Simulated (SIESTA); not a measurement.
## BaTe: 7 runs along one coordinate

System: BaTe (Pm-3m, 2 atoms in the cell).
Method: Kohn-Sham DFT of a periodic cell, PBE, PseudoDojo 0.4 standard, converted to PSML, no spin polarisation (SIESTA 5.4.2).

The 7 runs differ only in the geometry, by an even scaling of the cell at fixed fractional positions. The structure derives from a Materials Project entry.

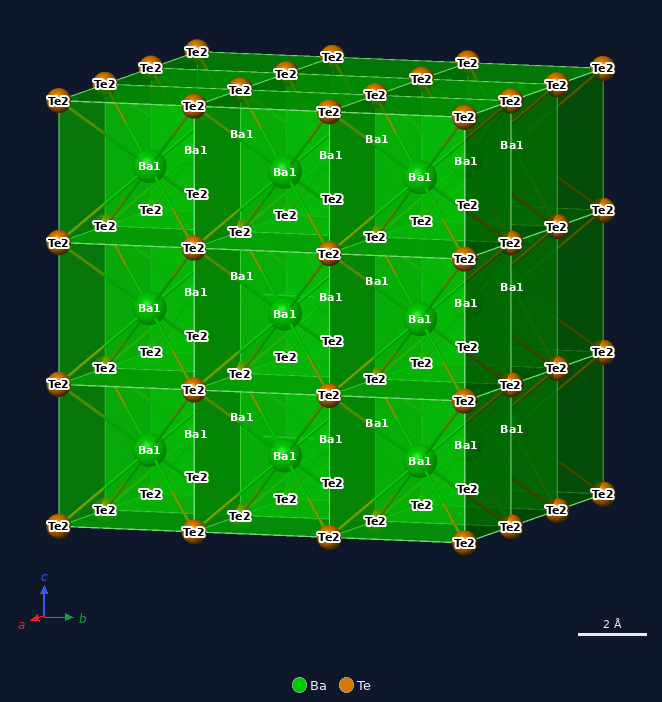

Figure 1. The structure of run 4 (polyhedral view of the cell of the calculation, repeated 2 × 2 × 2, seen slightly off an axis; polyhedra are completed across the faces of the cell; atoms are numbered from 1 in the order of the input).

## Input of run 4
```
SystemName                      BaTe
SystemLabel                     BaTe
NumberOfSpecies                 2
NumberOfAtoms                   2
%block ChemicalSpeciesLabel
  1  56 Ba
  2  52 Te
%endblock ChemicalSpeciesLabel
%include structure.fdf

%block kgrid.MonkhorstPack
    6   0   0  0.0
    0   6   0  0.0
    0   0   6  0.0
%endblock kgrid.MonkhorstPack
XC.Functional                   GGA
XC.Authors                      PBE
PAO.BasisSize                   DZP
PAO.EnergyShift                 0.002 Ry
Mesh.Cutoff                     500 Ry
OccupationFunction              FD
ElectronicTemperature           0.05 eV
MaxSCFIterations                120
SCF.MustConverge                false
SCF.Mixer.Method                Pulay
SCF.Mixer.Weight                0.25
SCF.Mixer.History               8
SCF.DM.Tolerance                5.0e-05
SCF.H.Tolerance                 1.0e-03 eV
WriteForces                     true
Charge.Mulliken                 end
Charge.Hirshfeld                end
Charge.Voronoi                  end
SaveRho                         true
SaveElectrostaticPotential      true
%block PAO.Basis
  Ba 5
  n=5 0 1
    4.539
  n=6 0 2
    9.500 0.000
  n=5 1 1
    5.436
  n=6 1 1
    9.500
  n=5 2 1
    7.000
%endblock PAO.Basis
```

## File structure.fdf of run 4
```
LatticeConstant                 1.0 Ang
%block LatticeVectors
     4.2624660000     0.0000000000     0.0000000000
     0.0000000000     4.2624660000     0.0000000000
     0.0000000000     0.0000000000     4.2624660000
%endblock LatticeVectors
AtomicCoordinatesFormat         Fractional
%block AtomicCoordinatesAndAtomicSpecies
     0.0000000000     0.0000000000     0.0000000000  1  Ba
     0.5000000000     0.5000000000     0.5000000000  2  Te
%endblock AtomicCoordinatesAndAtomicSpecies
```

Command:
```bash
siesta BaTe.fdf > BaTe.out 2>&1
```

Run 5 has the same physical settings and fractional positions; its lattice vectors (Å) are:
```
   4.290695    0.000000    0.000000
   0.000000    4.290695    0.000000
   0.000000    0.000000    4.290695
```

## Results, with one run withheld

```tsv
run	volume per atom (Å³)	free energy per atom, from the lowest run given (meV)	pressure (GPa)	gap on the mesh (eV)
1	36.398	19.70	2.64	0.58
2	37.173	9.19	1.75	0.64
3	37.947	2.66	0.96	0.69
4	38.722	0.00	0.18	0.74
5	39.496	?	?	?
6	40.270	4.12	−1.03	0.82
7	41.045	10.45	−1.56	0.86
```

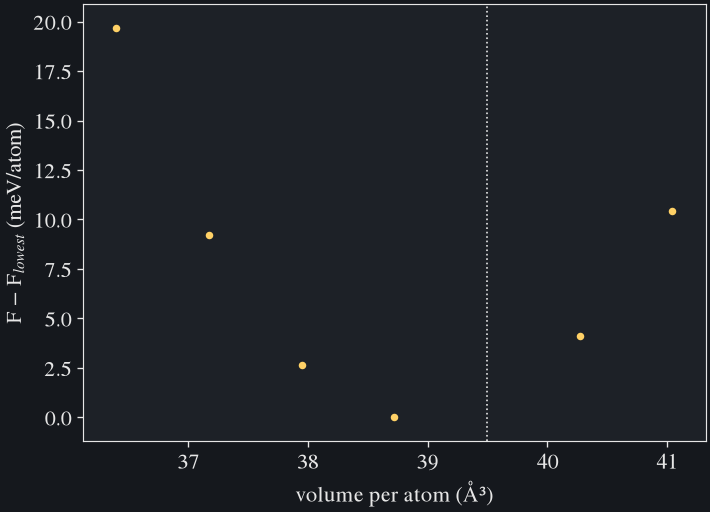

Figure 2. Free energy per atom of the runs given; the dotted line marks run 5.

Fit the runs given and predict run 5.

A cubic polynomial in V^(−2/3) (the Birch–Murnaghan form), fitted to the 6 runs given, misses them by at most 0.06 meV per atom. With x = V^(−2/3) − 0.08765 Å⁻², it reads F = 0.30418 + 1562.2 x + 1.2153e+06 x² + 9.9364e+05 x³ (meV per atom). At run 5 it gives 0.54 meV per atom, and the run itself gives 0.62. The slope of the fit gives a pressure −dF/dV of −0.44 GPa there, and the run prints −0.42 GPa. The fit has its minimum at 38.965 Å³ per atom, where V d²F/dV² gives 33.6 GPa: the bulk modulus at this level, since symmetry fixes the shape and the positions. The gap on the mesh goes, without turning, from 0.58 eV in run 1 to 0.86 eV in run 7; run 5 has 0.78 eV. These are gaps of this functional on this mesh, which can miss the band edges; they aren't the measured gap.

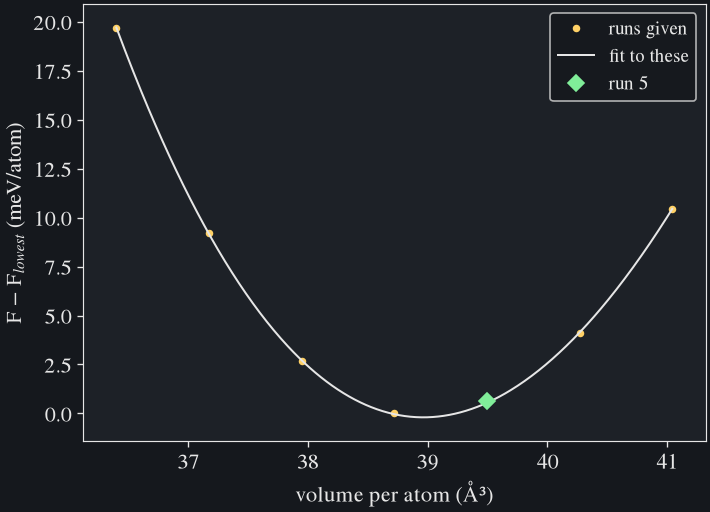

Figure 3. The fit and the withheld run.

## Some lines of the output (run 5)
```
[...]
outcell: Cell volume (Ang**3)        :     78.9920
stepf: Fermi-Dirac step function
siesta: Etot    =     -3620.332324
siesta: FreeEng =     -3620.332324
        iscf     Eharris(eV)        E_KS(eV)     FreeEng(eV)     dDmax    Ef(eV) dHmax(eV)
siesta: E_KS(eV) =            -3620.5266
siesta: E_KS - E_eggbox =     -3620.5266
siesta: Etot    =     -3620.526581
siesta: FreeEng =     -3620.526590
siesta:         Fermi =      -4.711636
siesta: Cell volume =         78.991972 Ang**3
    Orbital volume contribution        =           3.105557 eV
```

Notes: Points of doubt noted for this run: mulliken charges of long orbitals. With a small basis of atomic orbitals these values can differ much from converged plane-wave results.

Run times: 7 timed runs behind this (PBE single point; inputs of 2 atoms) took 23 to 26 s of wall time each (median 24 s), on one thread of Arm Neoverse V1. The hosts were shared with other jobs.
